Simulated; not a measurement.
# C3H6O: single points with varied inputs

How do the results and run time of C3H6O respond when the settings are drawn wide?

The runs use an electronic-structure code, Gaussian basis; the settings change from run to run.

## (1) The relaxed structure

An earlier PBE0-D4 in a triple-zeta def2 set relaxation fixed the geometry.

10 atoms, charge 0, spin multiplicity 1.

Atoms are counted from 1 here; the program's logs count them from 0.

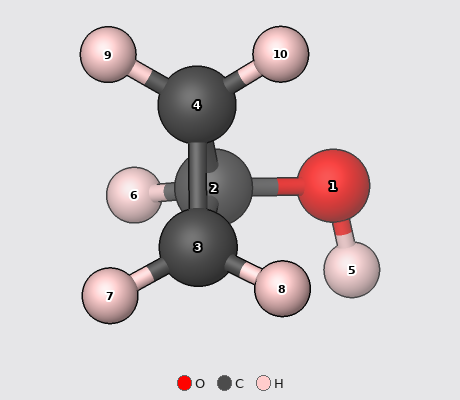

The structure; oxygen red, carbon dark grey, hydrogen pink; atoms are numbered from 1 in the order of the file.

## (2) B2GP-PLYP/def2-TZVP

This run has density fitting with cc-pVTZ-jkfit, high accuracy.

File in.yaml:

```yaml
crystal:
  periodic: [false, false, false]
  atoms:
    - {symbol: O, position_ang: [-0.620773, 1.018753, -1.229033]}
    - {symbol: C, position_ang: [-0.542924, 0.352906, -0.008148]}
    - {symbol: C, position_ang: [0.192628, -0.947185, 0.072764]}
    - {symbol: C, position_ang: [0.796003, 0.315380, 0.630103]}
    - {symbol: H, position_ang: [-1.254950, 0.555639, -1.782825]}
    - {symbol: H, position_ang: [-1.406125, 0.484649, 0.641121]}
    - {symbol: H, position_ang: [-0.162965, -1.704779, 0.760284]}
    - {symbol: H, position_ang: [0.616236, -1.324431, -0.849919]}
    - {symbol: H, position_ang: [0.863018, 0.434349, 1.703886]}
    - {symbol: H, position_ang: [1.602950, 0.763520, 0.064566]}
basis:
  gaussian: {orbitals: def2-TZVP, fitting: {mean_field: cc-pVTZ-jkfit}}
hamiltonian: {xc: {name: B2GP-PLYP}}
accuracy: high
```

Started as:

```console
$ dft run in.yaml --threads 2 --pin off --events-out ev --progress --plain --max-ram 4352MiB
```

Standard output:

```text
Functional definition: B2GP-PLYP
  name "B2GP-PLYP"
  cite "Karton, Tarnopolsky, Lamère, Schatz & Martin, J. Phys. Chem. A 112, 12868 (2008) doi:10.1021/jp801805p"
  cite "Becke, Phys. Rev. A 38, 3098 (1988) doi:10.1103/PhysRevA.38.3098"
  cite "Lee, Yang & Parr, Phys. Rev. B 37, 785 (1988) doi:10.1103/PhysRevB.37.785"
  parameter a = 0.65
  parameter c = 0.36
  exchange = (1 - a)*b88_x + a*exact_x
  correlation = (1 - c)*lyp_c + c*(mp2_os + mp2_ss)
496 factors; integrals over basis functions are off by at most 6.6e-1 eV
mean field evaluation 1: about -5238.4161 eV, gradient 4.7e1 eV
mean field evaluation 2: about -5238.4154 eV, gradient 4.7e1 eV
mean field evaluation 4: about -5243.0617 eV, gradient 3.2e0 eV
mean field evaluation 8: about -5243.0840 eV, gradient 5.2e-2 eV
mean field evaluation 16: about -5243.0840 eV, gradient 5.4e-6 eV
mean field -5243.08397586 eV, -192.6797822230 hartree, gradient 3.5e-8 eV, S^2 0.000000; 0 other end points of the search recorded, 0 dependent functions left out
4 core orbitals not correlated: weight in the atoms' cores, before any rotation towards them, 1.000 or more for the frozen orbitals, at most 0.000 for the correlated occupied ones
reference -5243.08399484 eV, -192.6797829204 hartree; 12, 12 occupied and 144, 144 virtual orbitals, 496 factors
second order -22.74548921 eV of doubles, -0.00000000 eV of singles
Total energy: -5251.27237096 eV, -192.9807001923 hartree
```

Run time: 6 s. Hardware: 2 threads of Arm Neoverse V1, shared host.

## (3) PBEsol/pcseg-2

This run has atoms shaken by 0.15 Å, the search for lower states set to off.

File in.yaml:

```yaml
crystal:
  periodic: [false, false, false]
  atoms:
    - {symbol: O, position_ang: [-0.467282, 1.021842, -1.486356]}
    - {symbol: C, position_ang: [-0.925821, 0.069793, 0.086059]}
    - {symbol: C, position_ang: [0.139570, -1.105772, 0.135610]}
    - {symbol: C, position_ang: [0.534884, 0.230102, 0.536109]}
    - {symbol: H, position_ang: [-1.217199, 0.704767, -1.538733]}
    - {symbol: H, position_ang: [-1.403528, 0.589334, 0.638711]}
    - {symbol: H, position_ang: [-0.081123, -1.636691, 0.836804]}
    - {symbol: H, position_ang: [0.456530, -1.402766, -0.650276]}
    - {symbol: H, position_ang: [0.741788, 0.567040, 1.927885]}
    - {symbol: H, position_ang: [1.404338, 0.607598, -0.070861]}
basis:
  gaussian: {orbitals: pcseg-2}
hamiltonian: {xc: {name: PBEsol}}
scf: {lower_state_search: off}
```

Launched as before.

Standard output, cut to the lines that bear on the results:

```text
Functional definition: PBEsol
  name "PBEsol"
  cite "Perdew et al., Phys. Rev. Lett. 100, 136406 (2008) doi:10.1103/PhysRevLett.100.136406"
  cite "Perdew, Burke & Ernzerhof, Phys. Rev. Lett. 77, 3865 (1996) doi:10.1103/PhysRevLett.77.3865"
  parent pbesol
[...]
946 factors; their error is unknown
[...]
mean field -5221.53711290 eV, -191.8879496140 hartree, gradient 4.3e-6 eV, S^2 0.000000; 0 other end points of the search recorded, 0 dependent functions left out
reference -5221.53715730 eV, -191.8879512459 hartree; 16, 16 occupied and 188, 188 virtual orbitals, 946 factors
Total energy: -5221.53715730 eV, -191.8879512459 hartree
Checks for a lower state left out: stability, starts, cluster_reference, orbital_swaps, neighbouring_geometries, increment
```

Run time: 1.5 s. Hardware: 2 threads of Arm Neoverse V1, shared host.

## (4) PBE/cc-pVTZ

Options: unrestricted orbitals, a point charge of 1.00 e beside it, high accuracy.

File in.yaml:

```yaml
crystal:
  periodic: [false, false, false]
  atoms:
    - {symbol: O, position_ang: [-0.620773, 1.018753, -1.229033]}
    - {symbol: C, position_ang: [-0.542924, 0.352906, -0.008148]}
    - {symbol: C, position_ang: [0.192628, -0.947185, 0.072764]}
    - {symbol: C, position_ang: [0.796003, 0.315380, 0.630103]}
    - {symbol: H, position_ang: [-1.254950, 0.555639, -1.782825]}
    - {symbol: H, position_ang: [-1.406125, 0.484649, 0.641121]}
    - {symbol: H, position_ang: [-0.162965, -1.704779, 0.760284]}
    - {symbol: H, position_ang: [0.616236, -1.324431, -0.849919]}
    - {symbol: H, position_ang: [0.863018, 0.434349, 1.703886]}
    - {symbol: H, position_ang: [1.602950, 0.763520, 0.064566]}
basis:
  gaussian: {orbitals: cc-pVTZ, point_charges: [{charge: 1.00, position_ang: [6.568, -0.609, -0.981]}]}
magnetization: {spin_polarized: true, initial_magnetization: 0}
hamiltonian: {xc: {name: PBE}}
accuracy: high
```

Same command.

Standard output:

```text
Functional definition: PBE
  name "PBE"
  cite "Perdew, Burke & Ernzerhof, Phys. Rev. Lett. 77, 3865 (1996) doi:10.1103/PhysRevLett.77.3865"
  parent pbe
  parameter kappa = 0.804
  parameter beta = 0.06672455060314922
  exchange = pbe_x(kappa = kappa, mu = beta*pi^2/3)
  correlation = pbe_c(beta = beta)
3645 factors; integrals over basis functions are off by at most 3.1e-9 eV
mean field evaluation 1: about -5238.2981 eV, gradient 5.2e1 eV
mean field evaluation 2: about -5215.5473 eV, gradient 8.7e1 eV
mean field evaluation 4: about -5250.0296 eV, gradient 6.9e0 eV
mean field evaluation 8: about -5250.2022 eV, gradient 1.2e-1 eV
mean field evaluation 16: about -5250.2022 eV, gradient 5.0e-6 eV
mean field -5250.20223885 eV, -192.9413735628 hartree, gradient 3.0e-8 eV, S^2 0.000000; 0 other end points of the search recorded, 0 dependent functions left out
reference -5250.20224243 eV, -192.9413736942 hartree; 16, 16 occupied and 188, 188 virtual orbitals, 3645 factors
Total energy: -5250.20224243 eV, -192.9413736942 hartree
```

Run time: 20 s. Hardware: 2 threads of Arm Neoverse V1, shared host; peak memory 1.1 GiB.

⟨S²⟩ 0.000.

## (5) wB97/pcseg-2

This run has multiplicity 3, restricted open-shell orbitals.

Changes to in.yaml since step 4:

```diff
@@ -14,5 +14,4 @@
 basis:
-  gaussian: {orbitals: cc-pVTZ, point_charges: [{charge: 1.00, position_ang: [6.568, -0.609, -0.981]}]}
-magnetization: {spin_polarized: true, initial_magnetization: 0}
-hamiltonian: {xc: {name: PBE}}
-accuracy: high
+  gaussian: {orbitals: pcseg-2}
+magnetization: {spin_polarized: false, initial_magnetization: 2}
+hamiltonian: {xc: {name: wB97}}
```

Same command.

Standard output, cut to the lines that bear on the results:

```text
Functional definition: wB97
  name "wB97"
  cite "Chai & Head-Gordon, J. Chem. Phys. 128, 084106 (2008) doi:10.1063/1.2834918"
  cite "Becke, J. Chem. Phys. 107, 8554 (1997) doi:10.1063/1.475007"
[...]
  # The coefficients of nought are those of the uniform gas.
[...]
      + integral(e_c_pw_opposite_spin*poly(b97_u_opposite, 1, cos1, cos2, cos3, cos4))
946 factors; their error is unknown
336 factors; integrals over basis functions are off by at most 1.9e-5 eV
[...]
mean field -5248.62932536 eV, -192.8835700582 hartree, gradient 2.0e-5 eV, S^2 2.000000; 4 other end points of the search recorded, 0 dependent functions left out
reference -5248.62932308 eV, -192.8835699745 hartree; 17, 15 occupied and 187, 189 virtual orbitals, 946 factors
Total energy: -5248.62932308 eV, -192.8835699745 hartree
```

Wall time 37 s (2 threads of Arm Neoverse V1, shared host); peak memory 0.62 GiB.

## (6) r2SCAN/def2-TZVPD

Set apart from the defaults: multiplicity 3, restricted open-shell orbitals, atoms shaken by 0.03 Å, rVV10 dispersion.

File in.yaml:

```yaml
crystal:
  periodic: [false, false, false]
  atoms:
    - {symbol: O, position_ang: [-0.607466, 1.035193, -1.253308]}
    - {symbol: C, position_ang: [-0.475279, 0.392720, -0.039551]}
    - {symbol: C, position_ang: [0.169167, -0.943645, 0.081030]}
    - {symbol: C, position_ang: [0.838950, 0.300840, 0.639665]}
    - {symbol: H, position_ang: [-1.230159, 0.549696, -1.795771]}
    - {symbol: H, position_ang: [-1.441977, 0.465036, 0.696128]}
    - {symbol: H, position_ang: [-0.176565, -1.701438, 0.751915]}
    - {symbol: H, position_ang: [0.582687, -1.340914, -0.814456]}
    - {symbol: H, position_ang: [0.841409, 0.404075, 1.701244]}
    - {symbol: H, position_ang: [1.500439, 0.806812, 0.024417]}
basis:
  gaussian: {orbitals: def2-TZVPD}
magnetization: {spin_polarized: false, initial_magnetization: 2}
hamiltonian: {xc: {name: r2SCAN}, dispersion: rvv10}
output: {forces: true}
```

Launched as before.

Standard output, cut to the lines that bear on the results:

```text
Functional definition: r2SCAN+rVV10
  name "r2SCAN+rVV10"
  cite "Furness, Kaplan, Ning, Perdew & Sun, J. Phys. Chem. Lett. 11, 8208 (2020) doi:10.1021/acs.jpclett.0c02405"
  cite "Furness, Kaplan, Ning, Perdew & Sun, J. Phys. Chem. Lett. 11, 9248 (2020) doi:10.1021/acs.jpclett.0c03077"
  cite "Vydrov & Van Voorhis, J. Chem. Phys. 133, 244103 (2010) doi:10.1063/1.3521275"
  cite "Sabatini, Gorni & de Gironcoli, Phys. Rev. B 87, 041108(R) (2013) doi:10.1103/PhysRevB.87.041108"
  cite "Ning et al., Phys. Rev. B 106, 075422 (2022) doi:10.1103/PhysRevB.106.075422"
  parent "r2scan"
[...]
1012 factors; their error is unknown
[...]
mean field -5245.90179978 eV, -192.7833353421 hartree, gradient 4.1e-5 eV, S^2 2.000000; 12 other end points of the search recorded, 0 dependent functions left out
[...]
Atom 0 at    -0.607466     1.035193    -1.253308 Å, force     2.664408     0.185634     3.335922 eV/Å
Atom 1 at    -0.475279     0.392720    -0.039551 Å, force    -1.105129     2.447762     1.303879 eV/Å
Atom 2 at     0.169167    -0.943645     0.081030 Å, force     1.121914    -1.388059    -0.413595 eV/Å
Atom 3 at     0.838950     0.300840     0.639665 Å, force    -2.545369     0.826899    -0.819759 eV/Å
Atom 4 at    -1.230159     0.549696    -1.795771 Å, force    -2.774033    -1.320607    -1.737339 eV/Å
Atom 5 at    -1.441977     0.465036     0.696128 Å, force     0.943866    -0.534764    -1.735198 eV/Å
Atom 6 at    -0.176565    -1.701438     0.751915 Å, force    -0.662369    -0.261186     0.589818 eV/Å
Atom 7 at     0.582687    -1.340914    -0.814456 Å, force     0.162980    -0.321709    -0.656625 eV/Å
Atom 8 at     0.841409     0.404075     1.701244 Å, force     0.102808    -0.097776     0.830382 eV/Å
Atom 9 at     1.500439     0.806812     0.024417 Å, force     2.090924     0.463805    -0.697485 eV/Å
Dipole moment:     0.957104    -0.159369     0.547546 e Å
```

Run time: 60 s. Hardware: 2 threads of Arm Neoverse V1, shared host; peak memory 0.49 GiB.

Largest force 4.273 eV/Å, dipole 5.35 D.

[end of part 1 of 2]
